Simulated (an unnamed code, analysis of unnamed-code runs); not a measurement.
# BP (F-43m):V_P, thermodynamic levels from a 64-atom cell

Aim: at which Fermi levels does V_P in BP (F-43m) change its charge? The model is a cell of 64 host atoms with 1 P taken out.

Program: the unnamed code. Level of theory: place-levels on r2SCAN runs: charge-transition levels and formation energies with image-charge correction and potential alignment at the atomic sites. Results are calculated unless marked as measured.

**1. The structure**

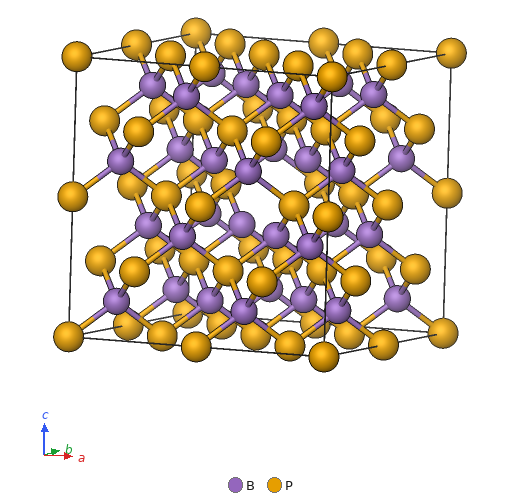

The cell as given, from a free direction (boron purple, phosphorus orange). Bonds to atoms that aren't drawn are left out. Some periodic images of atoms are drawn too.

The cell holds 63 atoms: 32 B and 31 P. Its edges and angles: a = 9.073 Å, b = 9.073 Å, c = 9.073 Å, α = 90.0°, β = 90.0°, γ = 90.0°. It derives from BP (space group F-43m). Nearest the centre at fractional (0.375, 0.375, 0.375): B11 at 1.96 Å, B18 at 1.96 Å, B33 at 1.96 Å, B56 at 1.96 Å, P7 at 3.21 Å, P6 at 3.21 Å, P5 at 3.21 Å, P13 at 3.21 Å.

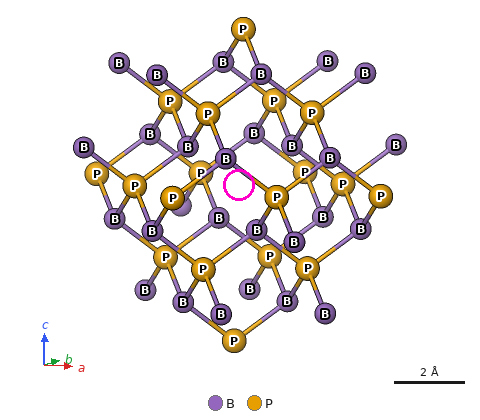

The atoms within 5 Å of the centre. A ring marks the centre wherever it is empty.

Known beforehand: the electronic dielectric constant, 9.30, and the static one, 9.45, computed on the host (DFPT, PBEsol, on the LDA cell), and a cell off the functional's own equilibrium shifts the ionic part.

The cell's shortest repeat is 9.1 Å.

**2. Charge states**

A transition level is the Fermi level at which two charge states cost the same, so each charge needs its own total energy, at its own relaxed structure.

Each atom starts 0.05 Å or so off its site in a random direction: a symmetric start keeps its symmetry, and would miss off-centre moves and Jahn–Teller distortions. Forces are taken at the zone centre alone. The cell holds 1 electron fewer than the neutral one, with a uniform background that keeps it neutral on the whole.

The sampling was tested on the host first: at the k-points planned (1x1x1 Gamma-centred) its energy lies 0.108 eV an atom from the dense-mesh value, so the final energies take a denser sampling.

One state's input; the others differ in charge, spin, start and seed, and in occupations where the table says so.

The input, qp1.relax_smeared/input.yaml:

```yaml
crystal:
  lattice:
    - [9.07280782, 0.0, 0.0]
    - [0.0, 0.0, -9.07280782]
    - [0.0, 9.07280782, 0.0]
  atoms:
    - { symbol: B, position: [0.0, 0.0, 0.0] }
    - { symbol: B, position: [0.0, 0.25, 0.25] }
[... 2 atom lines left out ...]
    - { symbol: P, position: [0.125, 0.125, 0.375] }
    - { symbol: P, position: [0.125, 0.375, 0.125] }
    - { symbol: P, position: [0.375, 0.125, 0.125] }
[... 3 atom lines left out ...]
    - { symbol: B, position: [0.25, 0.25, 0.5] }
[... 1 atom line left out ...]
    - { symbol: P, position: [0.125, 0.375, 0.625] }
    - { symbol: P, position: [0.375, 0.125, 0.625] }
[... 3 atom lines left out ...]
    - { symbol: B, position: [0.25, 0.5, 0.25] }
[... 1 atom line left out ...]
    - { symbol: P, position: [0.125, 0.625, 0.375] }
[... 1 atom line left out ...]
    - { symbol: P, position: [0.375, 0.625, 0.125] }
[... 1 atom line left out ...]
    - { symbol: B, position: [0.0, 0.5, 0.5] }
[... 1 atom line left out ...]
    - { symbol: B, position: [0.25, 0.5, 0.75] }
[... 3 atom lines left out ...]
    - { symbol: P, position: [0.375, 0.625, 0.625] }
[... 2 atom lines left out ...]
    - { symbol: B, position: [0.5, 0.25, 0.25] }
[... 2 atom lines left out ...]
    - { symbol: P, position: [0.625, 0.125, 0.375] }
    - { symbol: P, position: [0.625, 0.375, 0.125] }
[... 5 atom lines left out ...]
    - { symbol: B, position: [0.75, 0.25, 0.5] }
[... 1 atom line left out ...]
    - { symbol: P, position: [0.625, 0.375, 0.625] }
[... 2 atom lines left out ...]
    - { symbol: B, position: [0.5, 0.5, 0.0] }
[... 3 atom lines left out ...]
    - { symbol: P, position: [0.625, 0.625, 0.375] }
[... 3 atom lines left out ...]
    - { symbol: B, position: [0.5, 0.5, 0.5] }
[... 6 atom lines left out ...]
    - { symbol: P, position: [0.875, 0.875, 0.875] }
  host:
    repeats: [2, 2, 2]
    atoms:
      - { symbol: B, position: [0.0, 0.0, 0.0] }
      - { symbol: B, position: [0.0, 0.5, 0.5] }
      # ... 6 more atoms of the perfect host
total_charge: 1
basis:
  ecutwfc: 500
  xc_grid: 2
hamiltonian:
  xc: r2scan
kpoints:
  mp_grid: { grid: [1, 1, 1] }
scf:
  occupations: { method: fermi_dirac, width: 0.01 }
  max_iter: 60
output:
  forces: true
  charged_corrections:
    epsilon: 9.3
    static_epsilon: 9.45
    defect_position: [0.375, 0.375, 0.375]
relax:
  f_tol: 0.01
  max_steps: 80
  random_displacement: { amplitude: 0.05, seed: 5148 }
checkpoint:
  write: "../qp1.relax_smeared.run"
  compress: false
  write_wavefunctions: true
  write_every: 100000
```

Command:

```console
> dft run input.yaml --threads 4 --pin off --max-ram 7536MiB --backend cpu --events-out ev --progress --plain --runs-dir out
```

The relaxed structure is kept and the sampling changed to a 2×2×2 shifted mesh.

The run of this state that the levels use, under r2SCAN:

The input, qp1.point/input.yaml:

```yaml
crystal:
  checkpoint: "../qp1.relax_smeared.run"
  host: checkpoint
total_charge: 1
basis:
  ecutwfc: 500
  xc_grid: 2
hamiltonian:
  xc: r2scan
kpoints:
  mp_grid: { grid: [2, 2, 2], shift: [0.5, 0.5, 0.5] }
scf:
  occupations: { method: fermi_dirac, width: 0.01 }
  max_iter: 60
output:
  forces: true
  eigenvalues: true
  charged_corrections:
    epsilon: 9.3
    static_epsilon: 9.45
    defect_position: [0.375, 0.375, 0.375]
  eigenstates: { localisation: true }
  populations: true
  band_densities: [{ bands: [v1, v1] }, { bands: [c1, c1] }]
  write_density: true
  write_potential: true
  volumetric_format: npy
checkpoint:
  read: "../qp1.relax_smeared.run"
  write: "../qp1.point.run"
  compress: false
  write_wavefunctions: false
  write_every: 100000
```

Relaxations under r2SCAN at the zone centre alone; times on 4 threads of Arm Neoverse V2, shared host:

```
charge  moment (μB)  occupations    outcome  steps  largest displacement against the far atoms (Å)     time
     0            1  fermi-dirac  converged      7                                            0.21    2 min
    +1            0  fermi-dirac  converged      5                                            0.21     29 s
    +2            1  fermi-dirac  converged      8                                            0.21  1.8 min
```

Single points under r2SCAN at a 2×2×2 shifted mesh; times on 4 threads of Arm Neoverse V2, shared host:

```
charge  moment (μB)  occupations    outcome     time
     0            1  fermi-dirac  converged  2.4 min
    +1            0  fermi-dirac  converged     41 s
    +2            1  fermi-dirac  converged     89 s
```

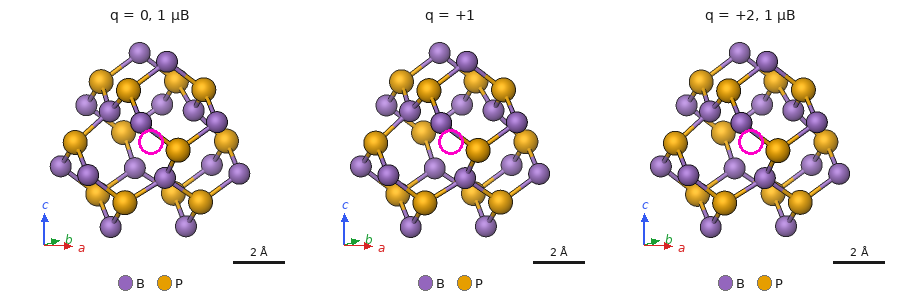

The structures near the centre after relaxation with r2SCAN, by charge. A ring marks the centre wherever it is empty.

Distances (Å) from the ideal centre to the nearest atoms after relaxation with r2SCAN:

```
charge  moment (μB)      1.      2.      3.      4.      5.      6.
     0            1  B 2.16  B 2.16  B 2.18  B 2.18  P 3.18  P 3.18
    +1            0  B 2.17  B 2.18  B 2.18  B 2.18  P 3.19  P 3.19
    +2            1  B 2.17  B 2.17  B 2.17  B 2.17  P 3.19  P 3.19
```

**3. Placing the levels, r2SCAN**

A charged cell interacts with its images and the background, and its potential has another zero than the host's. place-levels removes the first by a point-charge model, screened by the static dielectric constant since the ions have relaxed around the charge, and the second by comparing potentials at atoms far from the defect.

The host is a run of the defect-free crystal in the same cutoffs, grids and k-points, so that basis and sampling errors cancel in part in the differences. The host is run in a cell of 8 atoms on a matching mesh. Its band edges are searched through the zone by a band path, so the gap is smaller than, or equal to, that on the mesh. Chemical potentials are energies per atom of P (black phosphorus), run with the same functional and cutoff.

The input, levels.point.yaml:

```yaml
host:
  run: host.point.run
states: [q0_M1.point.run, qp1.point.run, qp2_M1.point.run]
geometry_from:
  q0_M1.point.run: q0_M1.relax_smeared.run
  qp1.point.run: qp1.relax_smeared.run
  qp2_M1.point.run: qp2_M1.relax_smeared.run
chemical_potentials:
  P:
    energy: -759.163824
    dataset: <sha256 of the dataset>
epsilon: 9.3
static_epsilon: 9.45
vertical:
  - { from: qp1.point.run, to: qp1.point_neutral.run }
  - { from: qp2_M1.point.run, to: qp2_M1.point_neutral.run }
```

Command:

```console
> dft place-levels levels.point.yaml -- --threads 4 --pin off --max-ram 7536MiB
```

Numbers of over 12 decimals in the logs are rounded to 6 here.

Output:

```text
[... repeated set-up lines and file paths are left out, and long positions are rounded to six places ...]
(+2/+1) 0.130 eV beneath the valence edge (-0.946 eV without the band-filling correction), in the valence band
(+1/0) 0.706 eV above the valence edge, 0.704 eV under the conduction edge
formation energy of charge +2: +5.396 eV with the Fermi level at the valence edge
formation energy of charge +1: +5.266 eV with the Fermi level at the valence edge
formation energy of charge 0: +5.973 eV with the Fermi level at the valence edge
vertical +1 to 0: no energy, since no alignment is typed
  the change from vertical[0].from (qp1.point.run) to vertical[0].to (qp1.point_neutral.run): by its potential at epsilon 9.3 it stands at 0.375 0.375 0.375, with an rms radius of about 3.2 Å (1.9 1.9 1.9 Å across the planes of the cell's vectors); [...]
vertical +2 to 0: no energy, since no alignment is typed
  the change from vertical[1].from (qp2_M1.point.run) to vertical[1].to (qp2_M1.point_neutral.run): by its potential at epsilon 9.3 it stands at 0.375 0.375 0.374, with an rms radius of about 3.1 Å (1.8 1.8 1.8 Å across the planes of the cell's vectors); [...]
  edges by r2scan, gap 1.410 eV; the host is sampled to repeats of 25.66 Å
  the defect's cells are sampled to repeats of 25.66 Å, like sampling
  charge +2: -28587.0984 eV with its correction of +0.060 eV, at epsilon 9.45, aligned at sites: -0.4466 eV, mean over 35 atomic sites at or beyond 4.54 Å from the defect at [0.3750, 0.3750, 0.3750], with +0.000000 for the charge's moments and without [...]
  charge +1: -28578.7955 eV with its correction of -0.160 eV, at epsilon 9.45, aligned at sites: -0.3980 eV, mean over 35 atomic sites at or beyond 4.54 Å from the defect at [0.3750, 0.3750, 0.3750], with +0.000000 for the charge's moments and without [...]
  charge 0: +0.000 eV for its dipole among its images, +0.000 omitted
  of states[2] (qp2_M1.point.run): it parts from the run at its places by a charge that spreads by about 1.8 Å along one vector (1.6 Å or more is wide), by its potential at epsilon 9.3, taken for that of held ions (one typed too small widens it), where the [...]
  of states[1] (qp1.point.run): it parts from the run at its places by a charge that spreads by about 1.9 Å along one vector (1.6 Å or more is wide), by its potential at epsilon 9.3, taken for that of held ions (one typed too small widens it), where the cell [...]
  of states[0] (q0_M1.point.run): stability_check_not_made
  of vertical[0].from (qp1.point.run): it parts from the run at its places by a charge that spreads by about 1.9 Å along one vector (1.6 Å or more is wide), by its potential at epsilon 9.3, taken for that of held ions (one typed too small widens it), where [...]
  of vertical[0].to (qp1.point_neutral.run): stability_check_not_made
  of vertical[1].from (qp2_M1.point.run): its sublattices stand up to 0.0085 Å off the host's, which by the two runs' forces adds about +0.07 eV to its energy against the host's, and moves the band edges: relax the crystal first, and build the cells on it; [...]
  of vertical[1].to (qp2_M1.point_neutral.run): stability_check_not_made
```

Run time: 0.27 s. Hardware: 4 threads of Arm Neoverse V2, shared host.

Levels between the charges placed, in eV above the valence top:

```
        gap (eV)  (+2/+1)  (+1/0)
r2SCAN      1.41    -0.13    0.71
```

Corrections by state:

```
charge  moment (μB)  image terms and alignment (eV)  band filling (eV)  ε used  over the lowest of its charge, as the program ranks them, band filling apart (eV)
    +2          1.0                           0.060             -0.816    9.45                                                                              0.000
    +1          0.0                          -0.160                  -    9.45                                                                              0.000
     0          1.0                           0.000                  -       -                                                                              0.000
```

The charged structures listed were also run neutral, and place-levels reads from each pair, by the potential or the spins, how wide the charge is by which they differ; that can be the carrier of either run.

```
charge  rms radius (Å)  spread where it is widest against the cell (Å)  wide from (Å)  reading
    +2             3.1                                            1.79           1.57     wide
    +1             3.2                                            1.85           1.57     wide
```

The neutral runs of these pairs need not share the spin of the lowest neutral state, and very wide values only mean spread over the cell.

From the program's caveats on the states, each cut to its opening words:

- charge +2 (1 μB): it parts from the run at its places by a charge that spreads by about 1.8 Å along one vector (1.6 Å or more is wide), by its potential at epsilon 9.3, taken [...]
- charge +2 (1 μB): a band-filling correction moves a carrier to the host's band edge, which changes its energy by -0.816 eV
- charge +2 (1 μB): the host's ions (past the first shell or, of a walk that freed a part, those that it held) aren't shown at rest: they stand up to 0.020 Å off their sites, 1.27 [...]
- charge +2 (1 μB): its sublattices stand up to 0.0085 Å off the host's, which by the two runs' forces adds about +0.07 eV to its energy against the host's, and moves the band [...]
- charge +2 (1 μB), 0 (1 μB): flagged: stability check not made
- charge +1: it parts from the run at its places by a charge that spreads by about 1.9 Å along one vector (1.6 Å or more is wide), by its potential at epsilon 9.3, taken [...]

The host's formation energy from the elements is -0.484 eV per atom; it sets how far the chemical potentials can move.

Limit set by the element alone; other compounds of these elements are not counted. Chemical potentials from the elements' reference states: B 0.00 eV, P -0.97 eV. Formation energy by charge state (B-rich; gap 1.41 eV):

```
charge  at valence top (eV)  at conduction bottom (eV)  correction included (eV)
    +2                 4.43                       7.25                     -0.76
    +1                 4.30                       5.71                     -0.16
     0                 5.00                       5.00                      0.00
```

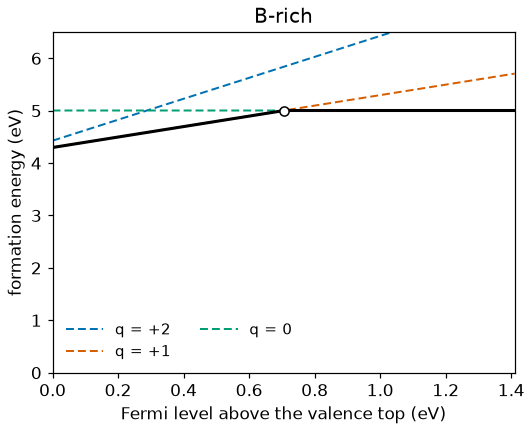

Formation energy against Fermi level; the thick line follows the lowest charge state and circles mark the transition levels.

Limit set by the element alone; other compounds of these elements are not counted. Chemical potentials from the elements' reference states: P 0.00 eV, B -0.97 eV. Formation energies (P-rich), with the Fermi level at the valence top and at the conduction bottom (gap 1.41 eV):

```
charge  at valence top (eV)  at conduction bottom (eV)  correction included (eV)
    +2                 5.40                       8.22                     -0.76
    +1                 5.27                       6.68                     -0.16
     0                 5.97                       5.97                      0.00
```

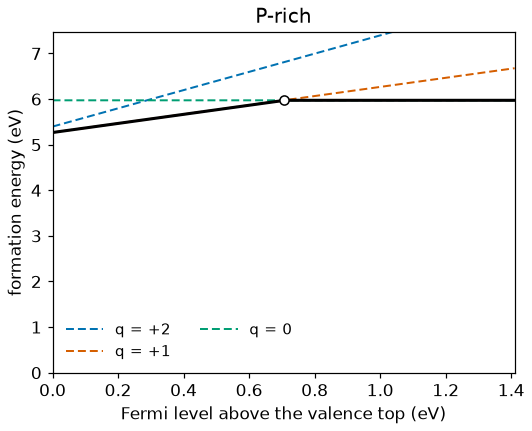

Formation energy against Fermi level; the thick line follows the lowest charge state and circles mark the transition levels.

Charge transition levels, in eV, zero at the valence-band top of the host:

```
     conduction bottom  valence top
V_P               1.41         0.00
```

```
       level  energy (eV)
V_P  (+2/+1)        -0.13
V_P   (+1/0)         0.71
```

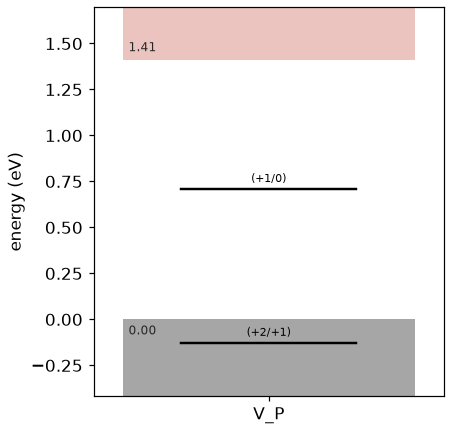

Charge transition levels. Shaded: valence and conduction bands.

**4. Summary of results**

```yaml
gap_of_the_host: 1.41 eV (r2SCAN)
level_plus_2_plus_1: 0.13 eV below the valence top (-0.95 eV above the valence top without the band-filling term)
level_plus_1_over_0: 0.71 eV above the valence top
lowest_of_the_charges_placed_just_above_the_valence_top_0p02_ev: +1
lowest_of_the_charges_placed_just_below_the_conduction_bottom_0p02_ev: 0
lowest_formation_energy_at_mid_gap_of_the_charges_run_b_rich: 5.00 eV
lowest_formation_energy_at_mid_gap_of_the_charges_run_p_rich: 5.97 eV
```

What this shows: Of the charges placed (0, +1 and +2), the lowest changes at 0.71 eV (+1/0) above the valence top, in a gap of 1.41 eV. Charges below 0 were not placed, so these runs say nothing of levels that involve them. States placed: +2 at 1 μB; +1 at 0 μB; 0 at 1 μB. Other spin states or structures, where not listed, weren't placed. The program finds carriers beyond a band edge of the host and adds a band-filling term at charge +2 (-0.82 eV); steps to such a charge show no bound level, and a defect level inside a band would be read the same way. What this leaves open: r2SCAN makes the gap too small and tends to spread out bound carriers; force components of up to 0.46 eV/Å remain in a run at the final settings.

[Logs are printed without paths, hosts, clocks, repeated set-up lines and the standing remarks that a program may print on its own settings, such as how far it seeks lower states.]

[Hosts, paths, dates, database ids (printed as entryN), source tags and the programs' standing remarks are cut or masked in the printed files.]

[Where a table of states has a column of steps, it counts the stored structures, which are thinned; the runs took as many ionic steps or more.]

[A defect's name tells the site on which it was built; relaxed atoms can leave that site.]

[For some hosts the program warned that the k-mesh of the response run may be too coarse for force constants and the static dielectric constant; such warnings are not shown here.]
